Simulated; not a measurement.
# Tl_Al in AlN (F-43m), charge 0, part 2 of 2

One charge state (0) of a substitutional impurity in AlN (F-43m), run in a cell of 54 host atoms with 1 Al taken out and 1 Tl put in.

Plane-wave PAW DFT, r2SCAN; relaxation and single points of a defect supercell.

So far: Starting point; Relaxing the atoms, r2SCAN.

### Step 2. Relaxing the atoms, r2SCAN (continued)

Level of this step: plane-wave PAW DFT, r2SCAN; relaxation of all atoms of a defect supercell; PAW set soft_1.

Relaxation path:

```tsv
step	energy less that of the first step (eV)	largest force component (eV/Å)
1	0.0000	5.7605
2	-4.9999	2.4217
3	-6.4464	1.0884
4	-6.6073	0.3462
5	-6.6577	0.2028
6	-6.6643	0.0526
7	-6.6652	0.0119
```

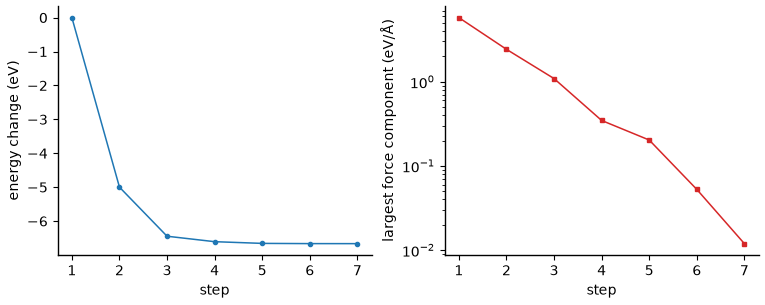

Energy and largest force along the relaxation.

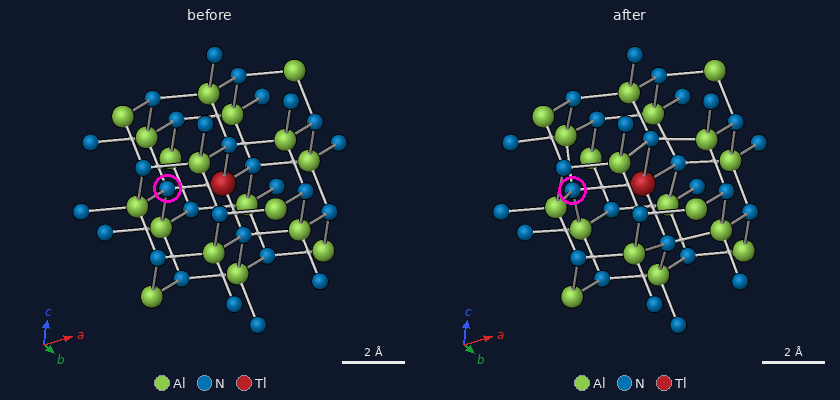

Before and after: the atoms that start within 5 Å of the centre. N18, which moves most, is ringed if it is among them.

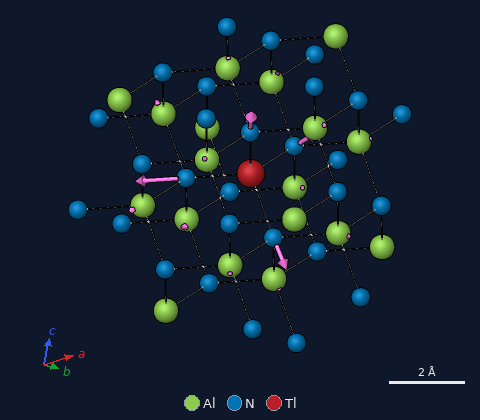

Displacements in the relaxation from the typed sites near the centre, exaggerated, the mean shift taken out; the longest in the cell stands for 0.51 Å.

The atoms that moved most (Å, from the sites as typed, ahead of the random displacement, the mean shift of all atoms taken out):

```tsv
atom	dx	dy	dz	length
N18	0.294	-0.291	-0.290	0.506
N30	-0.185	0.184	-0.165	0.309
N34	-0.183	-0.164	0.182	0.305
N36	0.162	0.181	0.181	0.303
Al17	-0.026	-0.052	-0.052	0.078
Al5	0.046	-0.049	0.033	0.075
Al13	0.046	0.032	-0.048	0.074
Al47	-0.032	0.030	0.014	0.046
```

The largest force component ends at 0.0119 eV/Å, within the tolerance of 0.02 eV/Å. The energy fell by 6.67 eV, counted from the randomly displaced start.

Neighbours of Tl35 at the end:

```tsv
atom	distance (Å)
N36	2.199
N34	2.204
N30	2.205
N18	2.383
Al31	3.119
Al23	3.120
Al25	3.124
Al29	3.127
Al21	3.127
Al33	3.128
Al53	3.142
Al13	3.144
Al47	3.145
Al5	3.146
Al51	3.146
Al17	3.152
```

### Step 3. Single point

The relaxed structure is kept and the sampling changed to a 2×2×2 shifted mesh. This run also reports how far each state near the gap is spread, and the spin density at the nuclei.

The sampling is now a 2×2×2 shifted mesh.

The input, q0_M2.point/input.yaml:

```yaml
crystal:
  checkpoint: "../q0_M2.relax.run"
  host: checkpoint
basis:
  ecutwfc: 500
  xc_grid: 2
hamiltonian:
  xc: r2scan
  pseudopotentials: { kind: paw, paw: { folder: soft_1 } }
kpoints:
  mp_grid: { grid: [2, 2, 2], shift: [0.5, 0.5, 0.5] }
magnetization:
  spin_polarized: true
  initial_magnetization: 2
  spin_locking: { lock_magnetization: hard }
scf:
  occupations: { method: fermi_dirac, width: 0.01 }
  max_iter: 80
output:
  forces: true
  eigenvalues: true
  charged_corrections:
    epsilon: 4.64
    static_epsilon: 8.51
    defect_position: [0.333333, 0.666667, 0.666667]
  eigenstates: { localisation: true }
  populations: true
  efg: {}
  band_densities: [{ bands: [v1, v1] }, { bands: [c1, c1] }]
  write_density: true
  write_potential: true
  volumetric_format: npy
  elf: true
checkpoint:
  read: "../q0_M2.relax.run"
  write: "../q0_M2.point.run"
  compress: false
  write_wavefunctions: false
  write_every: 100000
```

Run with:

```sh
$ dft run input.yaml --threads 4 --pin off --max-ram 7536MiB --backend cpu --events-out ev --progress --plain --runs-dir out
```

Numbers of over 12 decimals in the logs are rounded to 6 here.

The program printed:

```text
[...]
crystal.checkpoint: the structure is that of <dir>, a `relax` run, at its step 7: its result, under r2scan at a charge of 0 e; 54 atoms read, 0 with a starting moment; crystal.structure_sha256 for this input is
Tl: output.efg is read without spin–orbit coupling, which moves field gradients at and beside such atoms by some per cent and up to a factor of two; PAW files take it under magnetization.noncollinear and magnetization.spin_orbit
[...]
Crystal: 54 atoms, lattice volume = 563.102 Å³
Basis set: ecut = 500 eV, 14331 PW (Γ), exchange–correlation on 144×144×144 points (8 copies of the dense FFT grid, shifted against one another)
Bands: 168, of which v1, the nominal top of the filled ones, is band 113 counted from 1 (112 counted from 0)
Symmetry: 1 space group operations
[...]
k-points: 4 of 8 (time reversal used)
[...]
Stability of the state it starts from, as read at its close in the collinear treatment: not read, because the mixer in use, unlike msr1, does not test its closes by its own steps (another_mixer); its run was given moments
Starting moments: Σ|m| = 2 μB on 54 of 54 sites; this step starts from the density that it was given
[...]
SCF iter  11: F=-35978.014769 eV  HF=-35978.014769 eV  |F-HF|=2.84e-10  |Δ(HF+E_count)|=   3.95e-8  Δρ=1.64e-6 (↑1.44e-6 ↓1.64e-6)  dr2=3.85e-8  dr2_τ=4.60e-10  dr2_m=9.29e-10  M=2.000 μB ∫|m|=2.169 μB  ethr=4.42e-11  ⟨swp⟩=16.6  Hψ=9362  notcnv=0
SCF 1 converged in 11 iterations: F = -35978.014769 eV  dr2 = 3.85e-8
[...]
this state was not tested for a lower state beside it, because the mixer in use, unlike msr1, does not test its closes by its own steps (another_mixer; see scf.mixing.algorithm and scf.lower_state_search)
SCF converged after 11 iterations
Magnetization: 2.0000 μB (114.0000 up, 112.0000 down)
Absolute magnetization: 2.1688 μB (∫|ρ↑−ρ↓|, with the PAW one-centre terms)
[...]
Per-site moments (μB) at R_I (Å): [(0.000146245, 0.779487), (0.00117919, 0.779424), (0.000151031, 0.779412), [... 51 left out ...]
Free energy (F): -35978.014769 eV
[...]
Internal energy: -35978.013964 eV  (E = F + TS)
E sigma→0 (E₀):  -35978.014366 eV
Entropy (-TS):   -0.000805 eV (-0.015 meV/atom)
Fermi energy:    9.236948 (↑ 11.076712, ↓ 7.770034) eV
[...]
--- Forces (eV/Å), atoms counted from 1 ---
  atom   1  Al     0.03191996     0.02651580     0.02930819
  atom   2  N     -0.05547387    -0.03515690    -0.03480814
  [... 15 atoms left out ...]
  atom  18  N     -0.04749047     0.00724428     0.00112553
  [... 6 atoms left out ...]
  atom  25  Al     0.07650123    -0.01926343     0.04429909
  [... 3 atoms left out ...]
  atom  29  Al     0.04733791     0.02986957     0.04966120
  atom  30  N     -0.04342228     0.01590313     0.07134291
  atom  31  Al     0.08398080     0.05213858    -0.12284138
  [... 1 atom left out ...]
  atom  33  Al     0.04965021     0.04923221     0.02278773
  atom  34  N     -0.04780840     0.06705332     0.02332873
  atom  35  Tl    -0.01136484    -0.16311307    -0.16180950
  atom  36  N      0.04571961     0.07890738     0.07281117
  [... 10 atoms left out ...]
  atom  47  Al    -0.00493844     0.03134282    -0.08034024
  [... 7 atoms left out ...]
  max |Σ_I F_I| component: 1.71e-2 eV/Å
--- PAW observables at the nuclei: V_zz in 10²¹ V/m², potentials from the cell's mean, atoms counted from 1 ---
  [... 34 lines on atoms farther from the defect left out ...]
  atom  18  N  V_zz =    +6.391922   η = 0.0003   by run symmetry: allowed
            electrostatic potential = -517.012487 V   contact ρ = 1413.838820 e/Å³   contact ρ_s (e/Å³): all electrons +1.899043, valence +2.629986
  [... 12 lines on atoms farther from the defect left out ...]
  atom  25  Al V_zz =    -0.929063   η = 0.7442   by run symmetry: allowed
[...]
atom  29  Al V_zz =    -0.928199   η = 0.4234   by run symmetry: allowed
[...]
atom  30  N  V_zz =    +2.336408   η = 0.1902   by run symmetry: allowed
[...]
atom  31  Al V_zz =    -0.962998   η = 0.5418   by run symmetry: allowed
[...]
atom  33  Al V_zz =    -0.919176   η = 0.4462   by run symmetry: allowed
[...]
atom  34  N  V_zz =    +2.331200   η = 0.1913   by run symmetry: allowed
[...]
atom  35  Tl V_zz =   +35.500233   η = 0.0599   by run symmetry: allowed
[...]
atom  36  N  V_zz =    +2.450718   η = 0.1530   by run symmetry: allowed
[...]
atom  47  Al V_zz =    -1.071459   η = 0.0339   by run symmetry: allowed
[...]
--- Band table (eV; the first three rows and the last of 8) ---
[...]
[... further k-points left out ...]
--- Löwdin populations: 54 sites ---
  site symbol       q [e]    m [muB]
     0     Al      1.8833     0.0010
     1      N      6.0454     0.0018
  [... 15 atoms left out ...]
    17      N      5.8287     0.7205
  [... 6 atoms left out ...]
    24     Al      1.8841    -0.0002
  [... 3 atoms left out ...]
    28     Al      1.8833    -0.0004
    29      N      5.9778     0.2233
    30     Al      1.8843    -0.0003
  [... 1 atom left out ...]
    32     Al      1.8833    -0.0003
    33      N      5.9780     0.2204
    34     Tl     12.4335     0.2931
    35      N      5.9807     0.2233
  [... 10 atoms left out ...]
    46     Al      1.8874    -0.0026
  [... 7 atoms left out ...]
  spilling = 0.007722 (of n_electrons = 226.000000)
--- Band densities, each state counted as filled ---
  window                                       electrons  max residual (eV)  cut levels
  bands: [v1, v1]                    1.000000 + 1.000000             2.0e-4           0
  bands: [c1, c1]                    1.000000 + 1.000000             1.9e-4           0
```

Elapsed: 2.1 min, on 4 threads of Intel Xeon Platinum 8259CL at 2.50GHz (Skylake/Cascade Lake), shared host; peak memory 3.1 GiB.

Under r2SCAN at a 2×2×2 shifted mesh the largest force component on this structure is 0.18 eV/Å, so it isn't at rest in these settings.

From eigenstates.tsv, first k-point; energies on the run's zero. The participation number counts the atoms that a state is spread over, of 54; bands count from 0.

```tsv
spin	band	energy (eV)	occupation	participation	largest share on	share
down	106	6.799	1.00	25.5	N54	0.09
down	107	6.801	1.00	21.6	N42	0.13
down	108	6.896	1.00	28.7	N38	0.05
down	109	6.916	1.00	29.4	N38	0.06
down	110	7.324	1.00	6.5	N36	0.34
down	111	7.738	0.96	7.0	N30	0.24
down	112	8.300	0.00	5.6	N18	0.37
down	113	11.516	0.00	10.7	Tl35	0.19
down	114	12.183	0.00	48.4	Al9	0.03
down	115	12.296	0.00	47.8	Al9	0.04
down	116	12.305	0.00	48.5	Al9	0.03
up	108	6.791	1.00	22.7	N36	0.11
up	109	6.856	1.00	27.4	N38	0.06
up	110	6.877	1.00	24.4	N36	0.12
up	111	7.138	1.00	14.6	N18	0.14
up	112	7.342	1.00	8.1	N30	0.21
up	113	10.413	1.00	7.3	Tl35	0.27
up	114	12.123	0.00	49.3	Tl35	0.03
up	115	12.251	0.00	47.7	Tl35	0.04
up	116	12.253	0.00	48.5	Al9	0.03
up	117	12.515	0.00	46.6	Tl35	0.06
up	118	12.900	0.00	46.5	Tl35	0.05
```

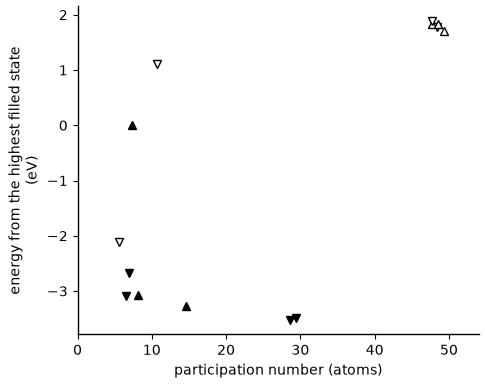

States next to the filling edge at the first k-point: energy against spread. Filled marks are occupied, open marks empty; triangles up and down are the spins.

Under r2SCAN at the first k-point of a 2×2×2 shifted mesh, the highest filled state is spin up, spread over 7 of 54 atoms, and the lowest empty one, 2.11 eV below it, is spin down, spread over 6 of 54 atoms.

Löwdin populations of the atoms near the centre, and their excess over far atoms of the same element, which can also hold differences between inequivalent host sites (the log counts sites from 0):

```tsv
atom	distance from the centre (Å)	electrons	excess
Tl35	0.02	12.433	-
N34	2.19	5.978	-0.067
N30	2.19	5.978	-0.067
N36	2.20	5.981	-0.065
N18	2.41	5.829	-0.217
Al29	3.12	1.883	0.000
Al33	3.12	1.883	0.000
Al25	3.12	1.884	0.001
```

The largest moments in the atoms' spheres: N18 0.52, N30 0.17, N36 0.17, N34 0.17, Tl35 0.10, N42 0.07 μB.

Isotropic hyperfine couplings from the contact spin densities (Fermi contact term with core polarisation, no dipolar part), the largest:

```tsv
atom	isotope	distance from the centre (Å)	contact spin density (e/Å³)	A (MHz)
Tl35	205Tl	0.02	144	27986.4
N18	14N	2.41	1.90	45.5
N36	14N	2.20	0.930	22.3
N30	14N	2.19	0.908	21.7
N34	14N	2.19	0.901	21.6
Al13	27Al	3.16	-0.167	-14.4
Al5	27Al	3.17	-0.166	-14.4
Al17	27Al	3.17	-0.159	-13.7
Al31	27Al	3.12	-0.0491	-4.2
Al23	27Al	3.13	-0.0488	-4.2
```

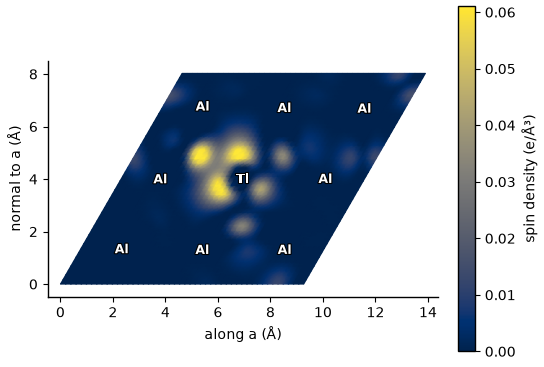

Spin density in the ac plane at fractional y = 0.667, through the centre, with atoms of Al and Tl within 0.45 Å of it.

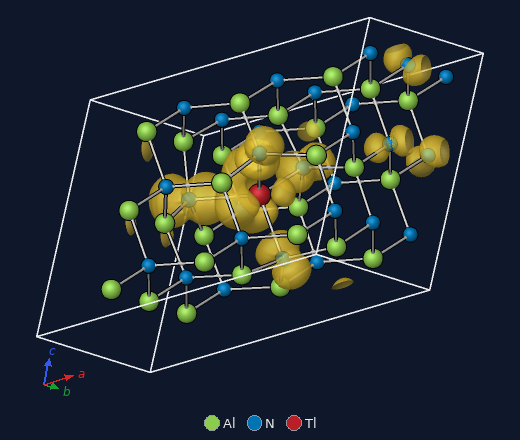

Surface of spin density = 0.026 e/Å³, which holds about 70 % of the integral of its size.

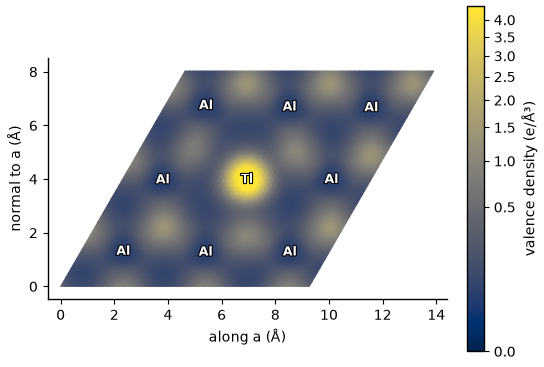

Valence density in the ac plane at fractional y = 0.667, through the centre, with atoms of Al and Tl within 0.45 Å of it. It is the smooth field of the valence electrons, not physical close to the nuclei. The colour scale is stretched toward low values.

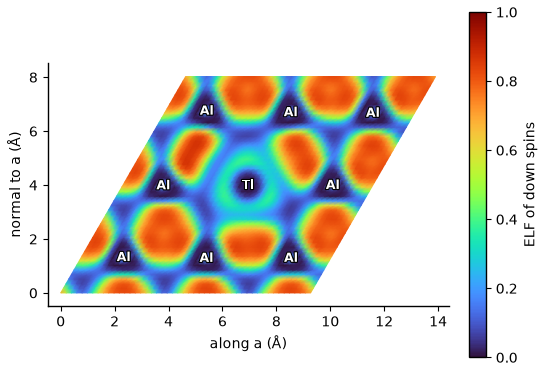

ELF of down spins in the ac plane at fractional y = 0.667, through the centre, with atoms of Al and Tl within 0.45 Å of it. It is the smooth field of the valence electrons, not physical close to the nuclei.

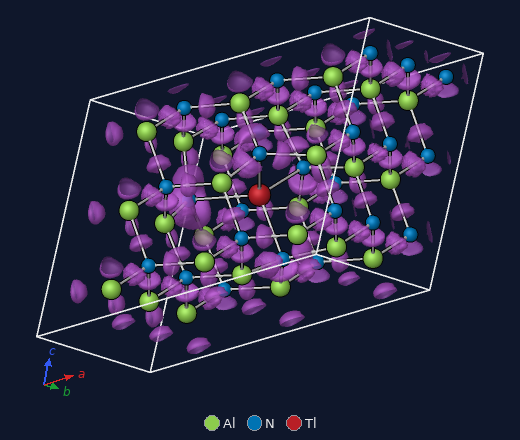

Surface of ELF of down spins = 0.85.

From the caveats of place-levels on the r2SCAN run of this state at a 2×2×2 shifted mesh, each cut to its opening words:

- charge 0 (2 μB): its alignment with the host at atomic sites is doubtful: the mean over the far sites moves by +0.1836 eV from their farther parts to their nearer, more than [...]
- charge 0 (2 μB): its moments are held at its close (magnetization.spin_locking), by a field of 1.451 eV a Bohr magneton, and its energy and levels are of the state that this [...]
- charge 0 (2 μB): flagged: stability check not made

### Step 4. Outcome

- charge: 0
- total moment: 2.00 μB, locked in the input
- energy over the lowest state of this charge, uncorrected: 3.71 eV
- energy gained in the first finished relaxation of this state as set up: 6.67 eV, from the randomly displaced start
- largest displacement from the ideal sites: 0.51 Å
- neighbours of Tl35: N 2.20, N 2.20, N 2.20, N 2.38, Al 3.12, Al 3.12, Al 3.12, Al 3.13, Al 3.13, Al 3.13, Al 3.14, Al 3.14, Al 3.15, Al 3.15 Å
- move of Tl35 off its site: 0.02 Å
- highest filled state at the first k-point: spin up, spread over 7 of 54 atoms
- lowest empty state at the first k-point: 2.11 eV below it, spin down, spread over 6 of 54 atoms
- largest moment in an atom's sphere: 0.52 μB on N18

In words: At charge 0 the cell relaxes by 6.67 eV from its start (a figure that depends in part on that start) in its first finished relaxation; after the last one (r2SCAN) atoms stand up to 0.51 Å from the ideal sites; at the first k-point the highest filled state is spread over 7 of 54 atoms and the lowest empty one lies 2.11 eV below it. place-levels (r2SCAN) holds charge 0 at 0 μB (lowest) and 2 μB (3.71 eV over the lowest), and puts (+1/0) at -0.01 eV and (0/−1) at 4.19 eV (with band filling) above the valence top, with a gap of 3.92 eV. Another run of this charge, with another spin or start, lies 3.71 eV lower under r2SCAN at a 2×2×2 shifted mesh, so this is not the ground state. The energy fell by 6.665 eV from the randomly displaced start; against the sites as typed, N18 ends farthest off, by 0.51 Å, once the mean shift is taken out. What this leaves open: r2SCAN makes the gap too small and tends to spread out bound carriers; spin–orbit coupling, which can matter with heavy atoms, is left out; force components of up to 0.18 eV/Å remain in a run at the final settings.

[Logs are printed without paths, hosts, clocks, repeated set-up lines and the standing remarks that a program may print on its own settings, such as how far it seeks lower states.]

[Hosts, paths, dates, database ids (printed as entryN), source tags and the programs' standing remarks are cut or masked in the printed files.]

[A defect's name tells the site on which it was built; relaxed atoms can leave that site.]

[For some hosts the program warned that the k-mesh of the response run may be too coarse for force constants and the static dielectric constant; such warnings are not shown here.]
